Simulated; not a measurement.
# CH5AlOSi: one molecule under many settings

Aim: run CH5AlOSi under a spread of inputs, and see what each costs and gives.

Method: the settings change from run to run; program: unnamed code, Gaussian basis.

### Step 1. The geometry

The geometry comes from an earlier relaxation with PBE0-D4 in a triple-zeta def2 set; it is a stationary point, not always the lowest conformer.

9 atoms, charge 0, spin multiplicity 1.

Atoms are counted from 1 here; the program's logs count them from 0.

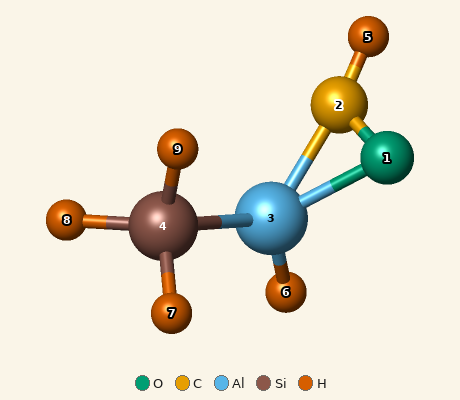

The geometry (oxygen teal, carbon amber, aluminium blue, silicon brown, hydrogen orange); atoms are numbered from 1 in the order of the file.

### Step 2. PBE/def2-TZVP

Options: high accuracy.

The input, in.yaml:

```yaml
crystal:
  periodic: [false, false, false]
  atoms:
    - {symbol: O, position_ang: [1.272848, 1.503663, -0.774340]}
    - {symbol: C, position_ang: [0.941960, 0.760885, -1.723169]}
    - {symbol: Al, position_ang: [0.929392, -0.314784, -0.107610]}
    - {symbol: Si, position_ang: [-1.198553, -0.498592, 1.078493]}
    - {symbol: H, position_ang: [0.904350, 1.217000, -2.727515]}
    - {symbol: H, position_ang: [2.278953, -1.074468, 0.214137]}
    - {symbol: H, position_ang: [-1.048393, -0.292082, 2.547837]}
    - {symbol: H, position_ang: [-1.803359, -1.849584, 0.889966]}
    - {symbol: H, position_ang: [-2.188699, 0.501662, 0.585104]}
basis:
  gaussian: {orbitals: def2-TZVP}
hamiltonian: {xc: {name: PBE}}
accuracy: high
```

Command:

```
$ dft run in.yaml --threads 2 --pin off --events-out ev --progress --plain --max-ram 4352MiB
```

Output:

```text
Functional definition: PBE
  name "PBE"
  cite "Perdew, Burke & Ernzerhof, Phys. Rev. Lett. 77, 3865 (1996) doi:10.1103/PhysRevLett.77.3865"
  parent pbe
  parameter kappa = 0.804
  parameter beta = 0.06672455060314922
  exchange = pbe_x(kappa = kappa, mu = beta*pi^2/3)
  correlation = pbe_c(beta = beta)
3045 factors; integrals over basis functions are off by at most 8.7e-9 eV
mean field evaluation 1: about -17623.7147 eV, gradient 4.9e1 eV
mean field evaluation 2: about -17603.1293 eV, gradient 1.1e2 eV
mean field evaluation 4: about -17628.7930 eV, gradient 1.1e1 eV
mean field evaluation 8: about -17629.0595 eV, gradient 1.1e0 eV
mean field evaluation 16: about -17629.0620 eV, gradient 2.4e-4 eV
mean field -17629.06198935 eV, -647.8560787012 hartree, gradient 3.8e-8 eV, S^2 0.000000; 0 other end points of the search recorded, 0 dependent functions left out
reference -17629.06199385 eV, -647.8560788667 hartree; 23, 23 occupied and 143, 143 virtual orbitals, 3045 factors
Total energy: -17629.06199385 eV, -647.8560788667 hartree
```

Wall time 9.5 s (2 threads of Arm Neoverse V1, shared host); peak memory 0.61 GiB.

### Step 3. RPA/x2c-TZVPPall

Edit in.yaml of step 2 so:

```diff
@@ -13,4 +13,4 @@
 basis:
-  gaussian: {orbitals: def2-TZVP}
-hamiltonian: {xc: {name: PBE}}
-accuracy: high
+  gaussian: {orbitals: x2c-TZVPPall}
+hamiltonian: {xc: {name: HF}}
+correlation: {method: rpa}
```

The command is unchanged.

Output:

```text
Functional definition: HF
  name "HF"
  cite "Fock, Z. Phys. 61, 126 (1930) doi:10.1007/BF01340294"
  parent pbe
  exchange = exact_x
  correlation = 0
1260 factors; integrals over basis functions are off by at most 1.0e-3 eV
mean field evaluation 1: about -17619.8317 eV, gradient 3.1e1 eV
mean field evaluation 2: about -17620.0581 eV, gradient 3.2e1 eV
mean field evaluation 4: about -17622.7442 eV, gradient 4.0e0 eV
mean field evaluation 8: about -17622.8248 eV, gradient 2.2e-1 eV
mean field evaluation 16: about -17607.1999 eV, gradient 4.5e1 eV
mean field -17622.82516948 eV, -647.6268797986 hartree, gradient 8.2e-6 eV, S^2 0.000000; 1 other end points of the search recorded, 0 dependent functions left out
12 core orbitals not correlated: weight in the atoms' cores, before any rotation towards them, 1.000 or more for the frozen orbitals, at most 0.000 for the correlated occupied ones
reference -17622.82516948 eV, -647.6268797986 hartree; 11, 11 occupied and 193, 193 virtual orbitals, 1260 factors
Total energy: -17642.63347069 eV, -648.3548214413 hartree
Relativity: scalar
```

Wall time 5.5 s (2 threads of Arm Neoverse V1, shared host); peak memory 0.43 GiB.

### Step 4. RPA/cc-pVTZ

This run has density fitting with def2-universal-jkfit, a grid of angular degree 23.

Edit in.yaml of step 3 so:

```diff
@@ -13,3 +13,3 @@
 basis:
-  gaussian: {orbitals: x2c-TZVPPall}
+  gaussian: {orbitals: cc-pVTZ, fitting: {mean_field: def2-universal-jkfit}, final_grid: {core_spheres: 8, valence_spheres: 7, degree: 23}}
 hamiltonian: {xc: {name: HF}}
```

Launched as before.

Output:

```text
Functional definition: HF
  name "HF"
  cite "Fock, Z. Phys. 61, 126 (1930) doi:10.1007/BF01340294"
  parent pbe
  exchange = exact_x
  correlation = 0
498 factors; integrals over basis functions are off by at most 1.2e0 eV
mean field evaluation 1: about -17590.1960 eV, gradient 3.1e1 eV
mean field evaluation 2: about -17591.8727 eV, gradient 2.3e1 eV
mean field evaluation 4: about -17592.7978 eV, gradient 6.3e-1 eV
mean field -17592.79982932 eV, -646.5234688994 hartree, gradient 2.4e-6 eV, S^2 0.000000; 0 other end points of the search recorded, 0 dependent functions left out
12 core orbitals not correlated: weight in the atoms' cores, before any rotation towards them, 1.000 or more for the frozen orbitals, at most 0.000 for the correlated occupied ones
reference -17592.79982932 eV, -646.5234688994 hartree; 11, 11 occupied and 175, 175 virtual orbitals, 498 factors
Total energy: -17612.54603952 eV, -647.2491287398 hartree
```

It took 1.5 s on 2 threads of Arm Neoverse V1, shared host.

### Step 5. B2PLYP/6-31G*

Set apart from the defaults: a grid of angular degree 11, relativity set to none, high accuracy, the search for lower states set to light.

Edit in.yaml of step 4 so:

```diff
@@ -13,4 +13,6 @@
 basis:
-  gaussian: {orbitals: cc-pVTZ, fitting: {mean_field: def2-universal-jkfit}, final_grid: {core_spheres: 8, valence_spheres: 7, degree: 23}}
-hamiltonian: {xc: {name: HF}}
-correlation: {method: rpa}
+  gaussian: {orbitals: "6-31G*", final_grid: {core_spheres: 5, valence_spheres: 4, degree: 11}}
+hamiltonian: {xc: {name: B2PLYP}, pseudopotentials: {relativity: none}}
+accuracy: high
+scf: {lower_state_search: light}
+output: {forces: true}
```

Same command.

Output (excerpt; [...] marks lines left out):

```text
Functional definition: B2PLYP
  name "B2PLYP"
  cite "Grimme, J. Chem. Phys. 124, 034108 (2006) doi:10.1063/1.2148954"
  cite "Becke, Phys. Rev. A 38, 3098 (1988) doi:10.1103/PhysRevA.38.3098"
  cite "Lee, Yang & Parr, Phys. Rev. B 37, 785 (1988) doi:10.1103/PhysRevB.37.785"
[...]
1730 factors; integrals over basis functions are off by at most 3.8e-9 eV
[...]
mean field -17623.77659117 eV, -647.6618439006 hartree, gradient 3.2e-8 eV, S^2 0.000000; 0 other end points of the search recorded, 0 dependent functions left out
12 core orbitals not correlated: weight in the atoms' cores, before any rotation towards them, 1.000 or more for the frozen orbitals, at most 0.000 for the correlated occupied ones
reference -17623.77662054 eV, -647.6618449799 hartree; 11, 11 occupied and 55, 55 virtual orbitals, 1730 factors
second order -14.71865318 eV of doubles, -0.00000000 eV of singles
[...]
Total energy: -17627.75065689 eV, -647.8078881223 hartree
Atom 0 at     1.272848     1.503663    -0.774340 Å, force     0.385638     0.918881     0.804893 eV/Å
Atom 1 at     0.941960     0.760885    -1.723169 Å, force    -0.329094    -0.610426    -1.077587 eV/Å
Atom 2 at     0.929392    -0.314784    -0.107610 Å, force    -0.075030    -0.292942     0.192272 eV/Å
Atom 3 at    -1.198553    -0.498592     1.078493 Å, force     0.022589    -0.021826     0.006813 eV/Å
Atom 4 at     0.904350     1.217000    -2.727515 Å, force     0.010848     0.000759     0.056108 eV/Å
Atom 5 at     2.278953    -1.074468     0.214137 Å, force     0.015489    -0.002958     0.008422 eV/Å
Atom 6 at    -1.048393    -0.292082     2.547837 Å, force    -0.024805     0.009976    -0.023974 eV/Å
Atom 7 at    -1.803359    -1.849584     0.889966 Å, force    -0.001078     0.026321     0.013209 eV/Å
Atom 8 at    -2.188699     0.501662     0.585104 Å, force    -0.004558    -0.027785     0.019845 eV/Å
Dipole moment:     0.038587     0.056422    -0.370415 e Å
```

Run time: 4.7 s. Hardware: 2 threads of Arm Neoverse V1, shared host.

Largest force 1.281 eV/Å, dipole 1.81 D.

### Step 6. revPBE0/def2-mTZVP

Set apart from the defaults: atoms shaken by 0.08 Å, D4 dispersion.

The input, in.yaml:

```yaml
crystal:
  periodic: [false, false, false]
  atoms:
    - {symbol: O, position_ang: [1.206244, 1.560314, -0.770010]}
    - {symbol: C, position_ang: [0.882211, 0.568248, -1.825827]}
    - {symbol: Al, position_ang: [0.929909, -0.412534, -0.090429]}
    - {symbol: Si, position_ang: [-1.184005, -0.520171, 1.071377]}
    - {symbol: H, position_ang: [1.011749, 1.239354, -2.762075]}
    - {symbol: H, position_ang: [2.387427, -1.121791, 0.129349]}
    - {symbol: H, position_ang: [-1.018456, -0.386276, 2.583556]}
    - {symbol: H, position_ang: [-1.769073, -1.670279, 0.859508]}
    - {symbol: H, position_ang: [-2.370528, 0.406037, 0.607161]}
basis:
  gaussian: {orbitals: def2-mTZVP}
hamiltonian: {xc: {name: revPBE0}, dispersion: d4}
```

Same command.

Output (excerpt; [...] marks lines left out):

```text
Functional definition: revPBE0
  name "revPBE0"
  cite "Zhang & Yang, Phys. Rev. Lett. 80, 890 (1998) doi:10.1103/PhysRevLett.80.890"
  cite "Adamo & Barone, J. Chem. Phys. 110, 6158 (1999) doi:10.1063/1.478522"
  cite "Perdew, Burke & Ernzerhof, Phys. Rev. Lett. 77, 3865 (1996) doi:10.1103/PhysRevLett.77.3865"
[...]
1030 factors; their error is unknown
[...]
mean field -17633.80780471 eV, -648.0304841990 hartree, gradient 2.1e-5 eV, S^2 0.000000; 0 other end points of the search recorded, 0 dependent functions left out
reference -17633.80784942 eV, -648.0304858420 hartree; 23, 23 occupied and 79, 79 virtual orbitals, 1030 factors
Total energy: -17634.19233125 eV, -648.0446152886 hartree
```

Run time: 1.5 s. Hardware: 2 threads of Arm Neoverse V1, shared host.

### Step 7. r2SCAN0/aug-cc-pVTZ

The input, in.yaml:

```yaml
crystal:
  periodic: [false, false, false]
  atoms:
    - {symbol: O, position_ang: [1.272848, 1.503663, -0.774340]}
    - {symbol: C, position_ang: [0.941960, 0.760885, -1.723169]}
    - {symbol: Al, position_ang: [0.929392, -0.314784, -0.107610]}
    - {symbol: Si, position_ang: [-1.198553, -0.498592, 1.078493]}
    - {symbol: H, position_ang: [0.904350, 1.217000, -2.727515]}
    - {symbol: H, position_ang: [2.278953, -1.074468, 0.214137]}
    - {symbol: H, position_ang: [-1.048393, -0.292082, 2.547837]}
    - {symbol: H, position_ang: [-1.803359, -1.849584, 0.889966]}
    - {symbol: H, position_ang: [-2.188699, 0.501662, 0.585104]}
basis:
  gaussian: {orbitals: aug-cc-pVTZ}
hamiltonian: {xc: {name: r2SCAN0}}
```

Launched as before.

Output (excerpt; [...] marks lines left out):

```text
Functional definition: r2SCAN0
  name "r2SCAN0"
  cite "Bursch, Neugebauer, Ehlert & Grimme, J. Chem. Phys. 156, 134105 (2022) doi:10.1063/5.0086040"
  cite "Furness, Kaplan, Ning, Perdew & Sun, J. Phys. Chem. Lett. 11, 8208 (2020) doi:10.1021/acs.jpclett.0c02405"
  cite "Furness, Kaplan, Ning, Perdew & Sun, J. Phys. Chem. Lett. 11, 9248 (2020) doi:10.1021/acs.jpclett.0c03077"
  parent r2scan
[...]
1445 factors; their error is unknown
[...]
mean field -17636.78183099 eV, -648.1397776488 hartree, gradient 7.0e-5 eV, S^2 0.000000; 0 other end points of the search recorded, 0 dependent functions left out
reference -17636.78184957 eV, -648.1397783317 hartree; 23, 23 occupied and 284, 284 virtual orbitals, 1445 factors
Total energy: -17636.78184957 eV, -648.1397783317 hartree
```

Wall time 14 s (2 threads of Arm Neoverse V1, shared host); peak memory 0.7 GiB.

### Step 8. wB97X/cc-pVTZ-DK

Options: multiplicity 3, atoms shaken by 0.03 Å, density fitting with def2-universal-jkfit, finite nuclei.

The input, in.yaml:

```yaml
crystal:
  periodic: [false, false, false]
  atoms:
    - {symbol: O, position_ang: [1.286600, 1.535870, -0.810265]}
    - {symbol: C, position_ang: [0.936871, 0.791506, -1.705174]}
    - {symbol: Al, position_ang: [0.910084, -0.267555, -0.102746]}
    - {symbol: Si, position_ang: [-1.192083, -0.493406, 1.063339]}
    - {symbol: H, position_ang: [0.933979, 1.244577, -2.759488]}
    - {symbol: H, position_ang: [2.273321, -1.084604, 0.250894]}
    - {symbol: H, position_ang: [-1.043102, -0.259670, 2.546622]}
    - {symbol: H, position_ang: [-1.793576, -1.862796, 0.895169]}
    - {symbol: H, position_ang: [-2.174096, 0.470703, 0.572899]}
basis:
  gaussian: {orbitals: cc-pVTZ-DK, fitting: {mean_field: def2-universal-jkfit}, nuclear_model: gaussian}
magnetization: {spin_polarized: true, initial_magnetization: 2}
hamiltonian: {xc: {name: wB97X}}
```

Launched as before.

Output (excerpt; [...] marks lines left out):

```text
Functional definition: wB97X
  name "wB97X"
  cite "Chai & Head-Gordon, J. Chem. Phys. 128, 084106 (2008) doi:10.1063/1.2834918"
  cite "Becke, J. Chem. Phys. 107, 8554 (1997) doi:10.1063/1.475007"
[...]
  # The coefficients of nought are those of the uniform gas.
[...]
      + exact_x_lr(omega)
[...]
      + integral(e_c_pw_opposite_spin*poly(b97_u_opposite, 1, cos1, cos2, cos3, cos4))
498 factors; integrals over basis functions are off by at most 1.2e0 eV
498 factors; integrals over basis functions are off by at most 4.8e-6 eV
[...]
mean field -17667.19396376 eV, -649.2574029140 hartree, gradient 3.9e-5 eV, S^2 2.008443; 0 other end points of the search recorded, 0 dependent functions left out
reference -17667.19392538 eV, -649.2574015037 hartree; 24, 22 occupied and 174, 176 virtual orbitals, 498 factors
Total energy: -17667.19392538 eV, -649.2574015037 hartree
Relativity: scalar
```

It took 15 s on 2 threads of Arm Neoverse V1, shared host; peak memory 0.63 GiB.

⟨S²⟩ 2.008.

### Step 9. BHLYP/def2-SVP

Set apart from the defaults: D4 dispersion, the search for lower states set to light.

The input, in.yaml:

```yaml
crystal:
  periodic: [false, false, false]
  atoms:
    - {symbol: O, position_ang: [1.272848, 1.503663, -0.774340]}
    - {symbol: C, position_ang: [0.941960, 0.760885, -1.723169]}
    - {symbol: Al, position_ang: [0.929392, -0.314784, -0.107610]}
    - {symbol: Si, position_ang: [-1.198553, -0.498592, 1.078493]}
    - {symbol: H, position_ang: [0.904350, 1.217000, -2.727515]}
    - {symbol: H, position_ang: [2.278953, -1.074468, 0.214137]}
    - {symbol: H, position_ang: [-1.048393, -0.292082, 2.547837]}
    - {symbol: H, position_ang: [-1.803359, -1.849584, 0.889966]}
    - {symbol: H, position_ang: [-2.188699, 0.501662, 0.585104]}
basis:
  gaussian: {orbitals: def2-SVP}
hamiltonian: {xc: {name: BHLYP}, dispersion: d4}
scf: {lower_state_search: light}
output: {forces: true}
```

Launched as before.

Output (excerpt; [...] marks lines left out):

```text
Functional definition: BHLYP
  name "BHLYP"
  cite "Becke, J. Chem. Phys. 98, 1372 (1993) doi:10.1063/1.464304"
  cite "Becke, Phys. Rev. A 38, 3098 (1988) doi:10.1103/PhysRevA.38.3098"
  cite "Lee, Yang & Parr, Phys. Rev. B 37, 785 (1988) doi:10.1103/PhysRevB.37.785"
[...]
859 factors; integrals over basis functions are off by at most 1.4e-3 eV
[...]
mean field -17630.13966799 eV, -647.8956826608 hartree, gradient 4.2e-5 eV, S^2 0.000000; 0 other end points of the search recorded, 0 dependent functions left out
[...]
reference -17630.13985407 eV, -647.8956894992 hartree; 23, 23 occupied and 66, 66 virtual orbitals, 859 factors
Total energy: -17630.36816085 eV, -647.9040796186 hartree
Atom 0 at     1.272848     1.503663    -0.774340 Å, force    -0.208102    -0.520311    -0.462004 eV/Å
Atom 1 at     0.941960     0.760885    -1.723169 Å, force     0.181962     0.529342     0.329914 eV/Å
Atom 2 at     0.929392    -0.314784    -0.107610 Å, force     0.146811    -0.009389     0.133305 eV/Å
Atom 3 at    -1.198553    -0.498592     1.078493 Å, force    -0.071896    -0.026219     0.047108 eV/Å
Atom 4 at     0.904350     1.217000    -2.727515 Å, force    -0.003942    -0.042446     0.048323 eV/Å
Atom 5 at     2.278953    -1.074468     0.214137 Å, force    -0.150612     0.056514    -0.029764 eV/Å
Atom 6 at    -1.048393    -0.292082     2.547837 Å, force     0.005492    -0.006529    -0.086122 eV/Å
Atom 7 at    -1.803359    -1.849584     0.889966 Å, force     0.033803     0.069575     0.003997 eV/Å
Atom 8 at    -2.188699     0.501662     0.585104 Å, force     0.066484    -0.050537     0.015242 eV/Å
Dipole moment:     0.031496     0.018177    -0.392581 e Å
```

It took 2 s on 2 threads of Arm Neoverse V1, shared host.

Largest force 0.726 eV/Å, dipole 1.89 D.

### Step 10. PBEsol/def2-TZVPP

This run has coordinates scaled by 1.05, a grid of angular degree 23.

The input, in.yaml:

```yaml
crystal:
  periodic: [false, false, false]
  atoms:
    - {symbol: O, position_ang: [1.336491, 1.578846, -0.813057]}
    - {symbol: C, position_ang: [0.989058, 0.798930, -1.809328]}
    - {symbol: Al, position_ang: [0.975862, -0.330523, -0.112990]}
    - {symbol: Si, position_ang: [-1.258480, -0.523522, 1.132417]}
    - {symbol: H, position_ang: [0.949568, 1.277850, -2.863891]}
    - {symbol: H, position_ang: [2.392901, -1.128192, 0.224844]}
    - {symbol: H, position_ang: [-1.100813, -0.306686, 2.675228]}
    - {symbol: H, position_ang: [-1.893527, -1.942063, 0.934464]}
    - {symbol: H, position_ang: [-2.298134, 0.526745, 0.614359]}
basis:
  gaussian: {orbitals: def2-TZVPP, final_grid: {core_spheres: 8, valence_spheres: 7, degree: 23}}
hamiltonian: {xc: {name: PBEsol}}
```

The command is unchanged.

Output:

```text
Functional definition: PBEsol
  name "PBEsol"
  cite "Perdew et al., Phys. Rev. Lett. 100, 136406 (2008) doi:10.1103/PhysRevLett.100.136406"
  cite "Perdew, Burke & Ernzerhof, Phys. Rev. Lett. 77, 3865 (1996) doi:10.1103/PhysRevLett.77.3865"
  parent pbesol
  exchange = pbesol_x
  correlation = pbesol_c
1183 factors; their error is unknown
mean field evaluation 1: about -17584.3835 eV, gradient 4.6e1 eV
mean field evaluation 2: about -17557.1566 eV, gradient 1.2e2 eV
mean field evaluation 4: about -17588.7283 eV, gradient 1.3e1 eV
mean field evaluation 8: about -17589.1235 eV, gradient 8.3e-2 eV
mean field evaluation 16: about -17589.0964 eV, gradient 5.8e-5 eV
mean field -17589.09642524 eV, -646.3873713098 hartree, gradient 5.8e-5 eV, S^2 0.000000; 0 other end points of the search recorded, 0 dependent functions left out
reference -17589.09647527 eV, -646.3873731483 hartree; 23, 23 occupied and 193, 193 virtual orbitals, 1183 factors
Total energy: -17589.09647527 eV, -646.3873731483 hartree
```

Run time: 1.6 s. Hardware: 2 threads of Arm Neoverse V1, shared host.

### Step 11. The runs in one table

```tsv
level	charge	multiplicity	geometry	functions	energy (eV)	time
PBE/def2-TZVP	0	1	relaxed	166	-17629.062	9.5 s
RPA/x2c-TZVPPall	0	1	relaxed	216	-17642.633	5.5 s
RPA/cc-pVTZ	0	1	relaxed	198	-17612.546	1.5 s
B2PLYP/6-31G*	0	1	relaxed	78	-17627.751	4.7 s
revPBE0/def2-mTZVP	0	1	shaken	102	-17634.192	1.5 s
r2SCAN0/aug-cc-pVTZ	0	1	relaxed	307	-17636.782	14 s
wB97X/cc-pVTZ-DK	0	3	shaken	198	-17667.194	15 s
BHLYP/def2-SVP	0	1	relaxed	89	-17630.368	2 s
PBEsol/def2-TZVPP	0	1	scaled	216	-17589.096	1.6 s
```

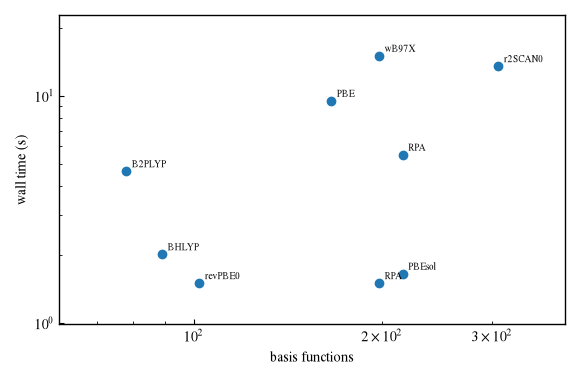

Wall time against the number of basis functions (shared host).

### Step 12. What came out

```
                                         quantity                   value
                                             runs                       9
                                         quickest      RPA/cc-pVTZ, 1.5 s
                                          slowest  wB97X/cc-pVTZ-DK, 15 s
spread of total energies, same state and geometry                 30.1 eV
                  dipole, same state and geometry          1.81 to 1.89 D
```

Run time spans a factor of 10, from RPA/cc-pVTZ to wB97X/cc-pVTZ-DK. The jobs differ in tasks and options as well as level. The totals spread over 30 eV; they can't be compared across methods or bases. Some of these runs are scalar-relativistic and others not, which shifts the totals of all-electron atoms past neon by eV; core potentials, where a basis has them, take the core out of the total altogether. At the PBE0-D4/def2-TZVP geometry and in the same state, runs without warnings or point charges leave forces up to 1.28 eV/Å (B2PLYP/6-31G*).
